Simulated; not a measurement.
# Zone-centre vibrations of La₂O₃

La₂O₃ in the trigonal space group P3̄m1, with a = 3.941 Å and c = 6.188 Å. Zone-centre modes computed with PBE by linear response (a plane-wave cutoff of 420 eV and 9 × 9 × 4 k-points), at the computed lattice constants. Each line is drawn with a width of 6 cm⁻¹, chosen for the plot; the lines are those of transverse modes, and the longitudinal ones of polar modes lie higher.

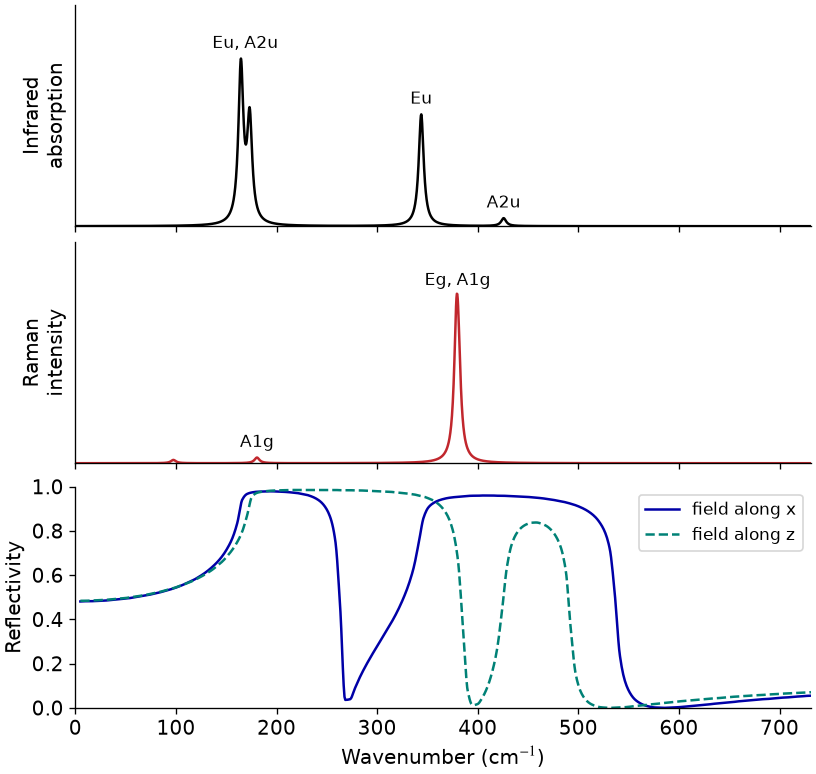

**At which wavenumber is the strongest infrared line?** 164.6 cm⁻¹.

**How many lines does the infrared spectrum show, counting those above 3 % of the strongest?** Four, although there are 12 optical modes at the zone centre.

**Is there a mode that shows in both spectra, and what does that say about the crystal?** No. That fits a crystal with a centre of inversion.

With the field along x more than 80 % of the light is reflected from about 160 to 255 cm⁻¹ and from about 345 to 525 cm⁻¹: reststrahlen bands. The reflectivity treats each mode as an oscillator whose damping is assumed to be 2 % of its frequency.

Run time: 3.3 min on 4 threads of Intel Xeon 6975P-C (Granite Rapids), shared host (DFPT phonons and Raman tensors, PBE, La2O3, 5 atoms, k-mesh 9×9×4, cutoff 420 eV).
